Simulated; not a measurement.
# Where F_i (void) puts its levels in the gap of SnO2 (P4_2/mnm)

Aim: at which Fermi levels does F_i (void) in SnO2 (P4_2/mnm) change its charge? The model is a cell of 72 host atoms with 1 F put in.

Method: place-levels on r2SCAN runs: charge-transition levels and formation energies with image-charge correction and potential alignment at the atomic sites; PAW set soft_1.

Experimental background.

For SnO2, rutile (bulk crystal), “Study on the Photocatalytic Properties of Flower-Shaped SnO2” (2022, pmc:9565917) quotes earlier work: band gap (experimental gap quoted from earlier work) 3.6 eV [literature value quoted in passing in the paper's theory part; sample, method and …].

### 1. Set-up

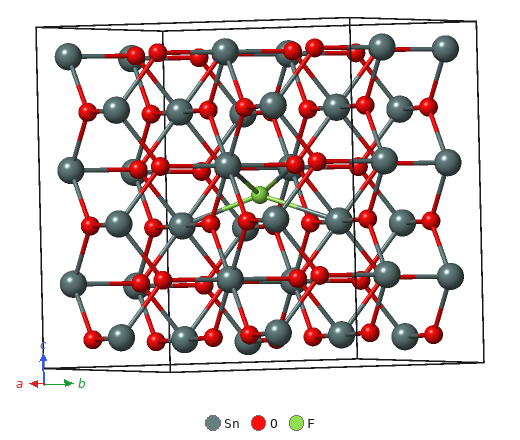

The starting structure, seen slightly off an axis (tin teal, oxygen red, fluorine green). Some periodic images of atoms are drawn too.

The cell holds 73 atoms: 24 Sn, 48 O and 1 F. Cell: a = 9.516 Å, b = 9.516 Å, c = 9.602 Å, α = 90.0°, β = 90.0°, γ = 90.0°. It derives from SnO2 (space group P4_2/mnm). Nearest the centre at fractional (0.000, 0.250, 0.750): F73 at 0.00 Å, O17 at 1.90 Å, O15 at 1.90 Å, O54 at 1.90 Å, O52 at 1.90 Å, Sn32 at 2.51 Å, Sn14 at 2.51 Å, Sn49 at 2.51 Å.

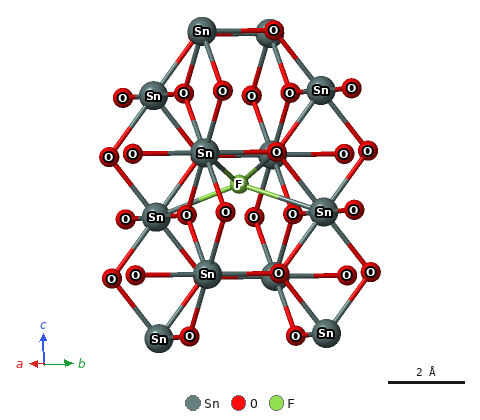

The atoms within 5 Å of the centre.

The host's dielectric constants go in as inputs: (4.60, 4.60, 4.91) for the electrons alone, (13.48, 13.48, 10.42) with the ions, from a response run on this crystal (DFPT, PBEsol) at that run's own cell.

The cell's shortest repeat is 9.5 Å.

### 2. Charge states

A transition level is the Fermi level at which two charge states cost the same, so each charge needs its own total energy, at its own relaxed structure.

Random displacements of about 0.05 Å break the site symmetry at the start, so that the relaxation can reach a distorted minimum if there is one. Forces are taken at one point at (¼, ¼, ¼). The cell holds 1 electron more than the neutral one, with a uniform background that keeps it neutral on the whole.

The sampling was tested on the host first: at the k-points planned (1x1x1 shifted 0.25 0.25 0.25) its energy lies 0.000 eV an atom from the dense-mesh value, under the bound of 0.02 eV set for this test; that bounds the host's error, not the defect's.

One of the inputs; charge, spin and start change from state to state.

qm1.relax/input.yaml reads:

```yaml
crystal:
  lattice:
    - [9.51550307, 0.0, 0.0]
    - [0.0, 9.51550307, 0.0]
    - [0.0, 0.0, 9.60204439]
  atoms:
    - { symbol: Sn, position: [0.25, 0.25, 0.16666667] }
    - { symbol: Sn, position: [0.0, 0.0, 0.0] }
[... 2 atom lines left out ...]
    - { symbol: O, position: [0.15297138, 0.15297138, 0.0] }
[... 1 atom line left out ...]
    - { symbol: Sn, position: [0.25, 0.25, 0.5] }
[... 1 atom line left out ...]
    - { symbol: O, position: [0.09702862, 0.40297138, 0.5] }
[... 3 atom lines left out ...]
    - { symbol: Sn, position: [0.25, 0.25, 0.83333333] }
    - { symbol: Sn, position: [0.0, 0.0, 0.66666667] }
    - { symbol: O, position: [0.09702862, 0.40297138, 0.83333333] }
[... 1 atom line left out ...]
    - { symbol: O, position: [0.15297138, 0.15297138, 0.66666667] }
    - { symbol: O, position: [0.34702862, 0.34702862, 0.66666667] }
[... 1 atom line left out ...]
    - { symbol: Sn, position: [0.0, 0.5, 0.0] }
[... 11 atom lines left out ...]
    - { symbol: Sn, position: [0.0, 0.5, 0.66666667] }
[... 9 atom lines left out ...]
    - { symbol: O, position: [0.84702862, 0.34702862, 0.0] }
    - { symbol: Sn, position: [0.75, 0.25, 0.5] }
[... 2 atom lines left out ...]
    - { symbol: O, position: [0.90297138, 0.09702862, 0.5] }
[... 2 atom lines left out ...]
    - { symbol: Sn, position: [0.75, 0.25, 0.83333333] }
[... 2 atom lines left out ...]
    - { symbol: O, position: [0.90297138, 0.09702862, 0.83333333] }
    - { symbol: O, position: [0.65297138, 0.15297138, 0.66666667] }
    - { symbol: O, position: [0.84702862, 0.34702862, 0.66666667] }
[... 15 atom lines left out ...]
    - { symbol: O, position: [0.90297138, 0.59702862, 0.83333333] }
[... 2 atom lines left out ...]
    - { symbol: F, position: [0.0, 0.25, 0.75] }
  host:
    repeats: [2, 2, 3]
    atoms:
      - { symbol: Sn, position: [0.5, 0.5, 0.5] }
      - { symbol: Sn, position: [0.0, 0.0, 0.0] }
      - { symbol: O, position: [0.19405723, 0.80594277, 0.5] }
      - { symbol: O, position: [0.80594277, 0.19405723, 0.5] }
      - { symbol: O, position: [0.30594277, 0.30594277, 0.0] }
      - { symbol: O, position: [0.69405723, 0.69405723, 0.0] }
total_charge: -1
basis:
  ecutwfc: 500
  xc_grid: 2
hamiltonian:
  xc: r2scan
  pseudopotentials: { kind: paw, paw: { folder: soft_1 } }
kpoints:
  mp_grid: { grid: [1, 1, 1], shift: [0.25, 0.25, 0.25] }
scf:
  occupations: { method: fixed }
  max_iter: 60
output:
  forces: true
  charged_corrections:
    epsilon: [4.6, 4.6, 4.91]
    static_epsilon: [13.48, 13.48, 10.42]
    defect_position: [0.0, 0.25, 0.75]
relax:
  f_tol: 0.02
  max_steps: 80
  random_displacement: { amplitude: 0.05, seed: 6961 }
checkpoint:
  write: "../qm1.relax.run"
  compress: false
  write_wavefunctions: true
  write_every: 100000
```

Run with:

```bash
> dft run input.yaml --threads 4 --pin off --max-ram 15073MiB --backend cpu --events-out ev --progress --plain --runs-dir out
```

The relaxed structure is kept and the sampling changed to a 2×2×2 shifted mesh.

The run of this state that the levels use, under r2SCAN:

qm1.point/input.yaml reads:

```yaml
crystal:
  checkpoint: "../qm1.relax.run"
  host: checkpoint
total_charge: -1
basis:
  ecutwfc: 500
  xc_grid: 2
hamiltonian:
  xc: r2scan
  pseudopotentials: { kind: paw, paw: { folder: soft_1 } }
kpoints:
  mp_grid: { grid: [2, 2, 2], shift: [0.5, 0.5, 0.5] }
scf:
  occupations: { method: fermi_dirac, width: 0.01 }
  max_iter: 60
output:
  forces: true
  eigenvalues: true
  charged_corrections:
    epsilon: [4.6, 4.6, 4.91]
    static_epsilon: [13.48, 13.48, 10.42]
    defect_position: [0.0, 0.25, 0.75]
  eigenstates: { localisation: true }
  populations: true
  band_densities: [{ bands: [v1, v1] }, { bands: [c1, c1] }]
  write_density: true
  write_potential: true
  volumetric_format: npy
checkpoint:
  read: "../qm1.relax.run"
  write: "../qm1.point.run"
  compress: false
  write_wavefunctions: false
  write_every: 100000
```

Relaxations under r2SCAN at one point at (¼, ¼, ¼); times on 4 threads of Intel Xeon Platinum 8259CL at 2.50GHz (Skylake/Cascade Lake), shared host:

| charge | moment (μB) | occupations | outcome | steps | largest displacement against the far atoms (Å) | time |
| --- | --- | --- | --- | --- | --- | --- |
| −1 | 0 | fixed | converged | 9 | 0.56 | 4.6 min |
| 0 | 1 | fixed | converged | 10 | 0.80 | 11 min |

Single points under r2SCAN at a 2×2×2 shifted mesh; times on 4 threads of Intel Xeon Platinum 8259CL at 2.50GHz (Skylake/Cascade Lake), shared host:

| charge | moment (μB) | occupations | outcome | time |
| --- | --- | --- | --- | --- |
| −1 | 0 | fermi-dirac | converged | 2.3 min |
| 0 | 1 | fermi-dirac | converged | 5.4 min |

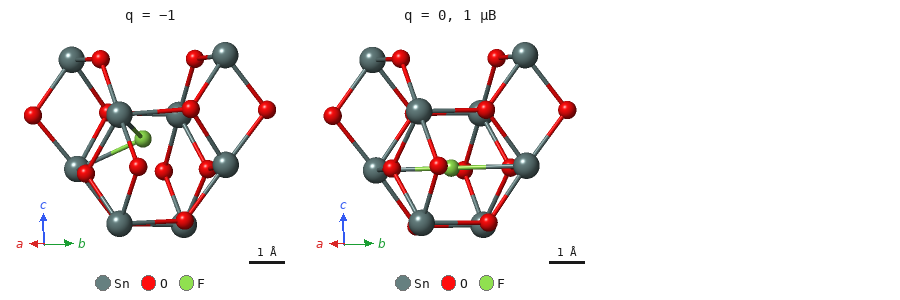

The structures near the centre after relaxation with r2SCAN, by charge.

Distances (Å) from F73 to the nearest atoms after relaxation with r2SCAN:

| charge | moment (μB) | 1. | 2. | 3. | 4. | 5. | 6. |
| --- | --- | --- | --- | --- | --- | --- | --- |
| −1 | 0 | Sn 2.24 | O 2.28 | Sn 2.28 | O 2.31 | O 2.32 | O 2.39 |
| 0 | 1 | O 2.08 | O 2.08 | Sn 2.36 | Sn 2.36 | O 2.47 | O 2.47 |

### 3. Levels against the band edges, r2SCAN

A charged cell interacts with its images and the background, and its potential has another zero than the host's. place-levels removes the first by a point-charge model, screened by the static dielectric constant since the ions have relaxed around the charge, and the second by comparing potentials at atoms far from the defect.

The host is a run of the defect-free crystal in the same cutoffs, grids and k-points, so that basis and sampling errors cancel in part in the differences. The host is run in a cell of 6 atoms on a matching mesh. Its band edges are searched through the zone by a band path, so the gap is smaller than, or equal to, that on the mesh. Chemical potentials are energies per atom of F (F2 molecule), run with the same functional and cutoff.

levels.point.yaml reads:

```yaml
host:
  run: host.point.run
states: [qm1.point.run, q0_M1.point.run]
geometry_from:
  qm1.point.run: qm1.relax.run
  q0_M1.point.run: q0_M1.relax.run
  host.point.run: host.relax.run
chemical_potentials:
  F:
    energy: -806.862156
    dataset: "<sha256 of the dataset>"
epsilon: [4.6, 4.6, 4.91]
static_epsilon: [13.48, 13.48, 10.42]
vertical:
  - { from: qm1.point.run, to: qm1.point_neutral.run }
```

Run with:

```bash
> dft place-levels levels.point.yaml -- --threads 4 --pin off --max-ram 15073MiB
```

Numbers of over 12 decimals in the logs are rounded to 6 here.

The log of the run:

```text
[... repeated set-up lines and file paths are left out, and long positions are rounded to six places ...]
(0/-1) 0.736 eV above the valence edge, 1.059 eV under the conduction edge
formation energy of charge 0: +1.339 eV with the Fermi level at the valence edge
formation energy of charge -1: +2.075 eV with the Fermi level at the valence edge
vertical -1 to 0: no energy, since no alignment is typed
  the change from vertical[0].from (qm1.point.run) to vertical[0].to (qm1.point_neutral.run): by its potential at epsilon [4.6, 4.6, 4.91] it stands at 0.043 0.128 0.733, with an rms radius of about 4.4 Å (2.7 2.5 2.4 Å across the planes of the cell's [...]
  edges by r2scan, gap 1.795 eV; the host is sampled to repeats of 26.91 Å
  the defect's cells are sampled to repeats of 26.91 Å, like sampling
  charge 0: +0.000 eV for its dipole among its images, +0.000 omitted
  charge -1: -173026.6703 eV with its correction of +0.028 eV, at epsilon [13.48, 13.48, 10.42], aligned at sites: +0.1442 eV, mean over 36 atomic sites at or beyond 4.76 Å from the defect at [0.0000, 0.2500, 0.7500], with +0.000000 for the charge's moments [...]
  of states[1] (q0_M1.point.run): its displacements don't fall off away from the defect: farther atoms stand 0.017 Å off the host's places. [...]
  of states[0] (qm1.point.run): it parts from the run at its places by a charge that spreads by about 2.7 Å along one vector (1.6 Å or more is wide), by its potential at epsilon [4.6, 4.6, 4.91], taken for that of held ions (one typed too small widens it), [...]
  of vertical[0].from (qm1.point.run): its displacements don't fall off away from the defect: farther atoms stand 0.041 Å off the host's places. [...]
  vertical[0].to (qm1.point_neutral.run): levels filled in part (TS 0.004 eV): its energy is of no whole electron's
  of vertical[0].to (qm1.point_neutral.run): its displacements don't fall off away from the defect: farther atoms stand 0.041 Å off the host's places. [...]
```

Wall time 0.34 s (4 threads of Intel Xeon Platinum 8259CL at 2.50GHz (Skylake/Cascade Lake), shared host).

Levels between the charges placed, in eV above the valence top:

|  | gap (eV) | (0/−1) |
| --- | --- | --- |
| r2SCAN | 1.80 | 0.74 |

Corrections by state:

| charge | moment (μB) | image terms and alignment (eV) | band filling (eV) | ε used | over the lowest of its charge, as the program ranks them, band filling apart (eV) |
| --- | --- | --- | --- | --- | --- |
| 0 | 1.0 | 0.000 | - | - | 0.000 |
| −1 | 0.0 | 0.028 | - | principal values (10.42, 13.48, 13.48) | 0.000 |

The charged structures listed were also run neutral, and place-levels reads from each pair, by the potential or the spins, how wide the charge is by which they differ; that can be the carrier of either run.

| charge | rms radius (Å) | spread where it is widest against the cell (Å) | wide from (Å) | reading |
| --- | --- | --- | --- | --- |
| −1 | 4.4 | 2.70 | 1.65 | wide |

The neutral runs of these pairs need not share the spin of the lowest neutral state, and very wide values only mean spread over the cell.

From the program's caveats on the states, each cut to its opening words:

- charge 0 (1 μB): its displacements don't fall off away from the defect: farther atoms stand 0.017 Å off the host's places
- charge 0 (1 μB): flagged: stability check not made
- charge −1: it parts from the run at its places by a charge that spreads by about 2.7 Å along one vector (1.6 Å or more is wide), by its potential at epsilon [4.6, 4.6, [...]
- charge −1: its displacements don't fall off away from the defect: farther atoms stand 0.041 Å off the host's places

The host's formation energy from the elements is -1.867 eV per atom; it sets how far the chemical potentials can move.

Limit set by the element alone; other compounds of these elements are not counted. Chemical potentials from the elements' reference states: O 0.00 eV, Sn -5.60 eV, F 0.00 eV. Formation energy by charge state (O-rich; gap 1.80 eV):

| charge | at valence top (eV) | at conduction bottom (eV) | correction included (eV) |
| --- | --- | --- | --- |
| 0 | 1.34 | 1.34 | 0.00 |
| −1 | 2.08 | 0.28 | 0.03 |

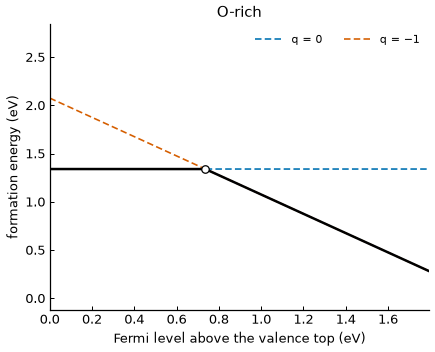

Formation energy against Fermi level; the thick line follows the lowest charge state and circles mark the transition levels.

Limit set by the element alone; other compounds of these elements are not counted. Chemical potentials from the elements' reference states: Sn 0.00 eV, O -2.80 eV, F 0.00 eV. Formation energies (Sn-rich), with the Fermi level at the valence top and at the conduction bottom (gap 1.80 eV):

| charge | at valence top (eV) | at conduction bottom (eV) | correction included (eV) |
| --- | --- | --- | --- |
| 0 | 1.34 | 1.34 | 0.00 |
| −1 | 2.08 | 0.28 | 0.03 |

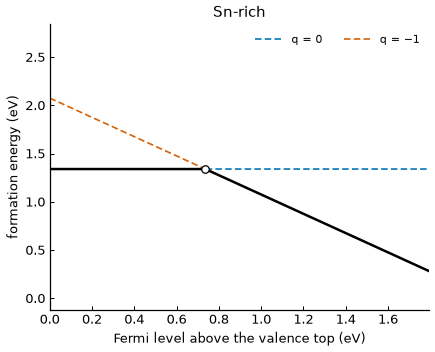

Formation energy against Fermi level; the thick line follows the lowest charge state and circles mark the transition levels.

### 4. The same at the relaxations' own k-points

The relaxations' own energies give the levels at their sampling, for comparison.

levels.relax_mesh.yaml reads:

```yaml
host:
  run: host.relax.run
states: [qm1.relax.run, q0_M1.relax.run]
chemical_potentials:
  F:
    energy: -806.862156
    dataset: "<sha256 of the dataset>"
```

Run with:

```bash
> dft place-levels levels.relax_mesh.yaml -- --threads 4 --pin off --max-ram 15073MiB
```

The log of the run:

```text
(0/-1) 0.742 eV above the valence edge, 1.053 eV under the conduction edge
formation energy of charge 0: +1.332 eV with the Fermi level at the valence edge
formation energy of charge -1: +2.075 eV with the Fermi level at the valence edge
  edges by r2scan, gap 1.795 eV; the host is sampled to repeats of 13.46 Å
[... the lines on each state left out ...]
```

The job ended after 0.14 s (4 threads).

Levels between neighbouring charges, in eV above the valence top:

|  | gap (eV) | (0/−1) |
| --- | --- | --- |
| one point at (¼, ¼, ¼) | 1.80 | 0.74 |
| a 2×2×2 shifted mesh | 1.80 | 0.74 |

Going from one point at (¼, ¼, ¼) to a 2×2×2 shifted mesh moves the levels that carry no band-filling term by up to 0.01 eV and formation energies against the elements by up to 0.01 eV.

### 5. Results

| Property | Result |
| --- | --- |
| gap of the host | 1.80 eV (r2SCAN) |
| level (0/minus 1) | 0.74 eV above the valence top |
| lowest of the charges placed, just above the valence top (0.02 eV) | 0 |
| lowest of the charges placed, just below the conduction bottom (0.02 eV) | −1 |
| lowest formation energy at mid-gap of the charges run, O-rich | 1.18 eV |
| lowest formation energy at mid-gap of the charges run, Sn-rich | 1.18 eV |

In words: Of the charges placed (−1 and 0), the lowest changes at 0.74 eV (0/−1) above the valence top, in a gap of 1.80 eV. Charges above 0 and below −1 were not placed, so these runs say nothing of levels that involve them. States placed: 0 at 1 μB; −1 at 0 μB. Other spin states or structures, where not listed, weren't placed. F is taken at its element; compounds, which aren't counted here, bound the chemical potentials and would shift these formation energies. Going from one point at (¼, ¼, ¼) to a 2×2×2 shifted mesh moves the levels that carry no band-filling term by up to 0.01 eV and formation energies against the elements by up to 0.01 eV. Limits: r2SCAN makes the gap too small and tends to spread out bound carriers; where a gas molecule sets a chemical potential or the host's formation energy, its binding is uncorrected; spin–orbit coupling, which can matter with heavy atoms, is left out.

Comparison with the measured values:

| quantity | measured | r2SCAN |
| --- | --- | --- |
| band gap (least gap of the host) (eV) | 3.6 | 1.80 (-1.80 eV) |

Measured values from pmc:9565917 (2022).

Verdict: The band gap is off by -1.80 eV. Local and semilocal functionals usually give gaps below the measured ones. Spin-orbit coupling, left out here, can change the gap with such heavy elements. Zero-point and thermal motion shift the measured gap.

[Logs are printed without paths, hosts, clocks, repeated set-up lines and the standing remarks that a program may print on its own settings, such as how far it seeks lower states.]

[Hosts, paths, dates, database ids (printed as entryN), source tags and the programs' standing remarks are cut or masked in the printed files.]

[Where a table of states has a column of steps, it counts the stored structures, which are thinned; the runs took as many ionic steps or more.]

[A defect's name tells the site on which it was built; relaxed atoms can leave that site.]

[For some hosts the program warned that the k-mesh of the response run may be too coarse for force constants and the static dielectric constant; such warnings are not shown here.]
